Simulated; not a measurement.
# Infrared spectrum of HfS₂ from first principles

HfS₂, trigonal, space group P3̄m1 (No. 164), a = 3.606 Å and c = 5.768 Å. Zone-centre modes computed with PBE+D3(BJ) by linear response, at the computed lattice constants. Each line is drawn with a width of 10 cm⁻¹, chosen for the plot; the lines are those of transverse modes, and the longitudinal ones of polar modes lie higher.

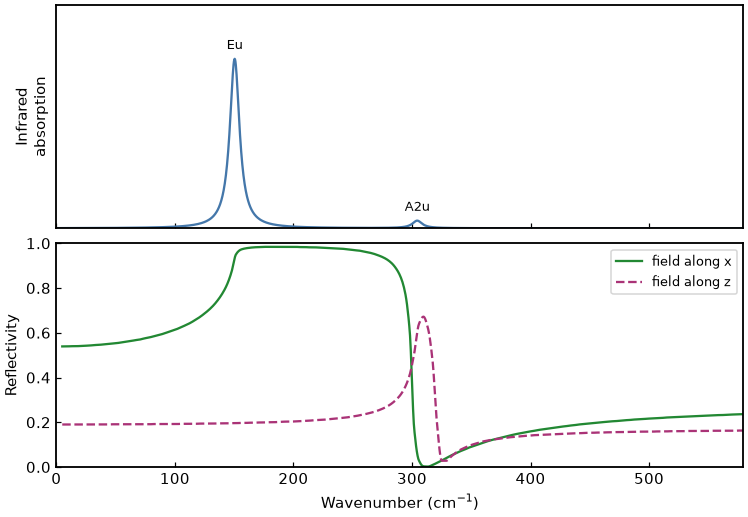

Of the 9 modes at the zone centre three are acoustic. The other 6 lie at four frequencies. The strongest infrared line is the Eu one at 150.4 cm⁻¹. With the field along x more than 80 % of the light is reflected from about 145 to 295 cm⁻¹: the reststrahlen band. The reflectivity treats each mode as an oscillator whose damping is assumed to be 2 % of its frequency.

| frequency (cm⁻¹) | modes | symmetry | infrared (strongest = 100) |
| --- | --- | --- | --- |
| 150.4 | 2 | Eu | 100 |
| 257.2 | 2 | Eg | 0 |
| 304.4 | 1 | A2u | 4.4 |
| 331.0 | 1 | A1g | 0 |

Run time: 85 s on 4 threads of Arm Neoverse V2, shared host (DFPT phonons, PBE+D3(BJ), HfS2, 3 atoms, k-mesh 9×9×6, cutoff 420 eV).
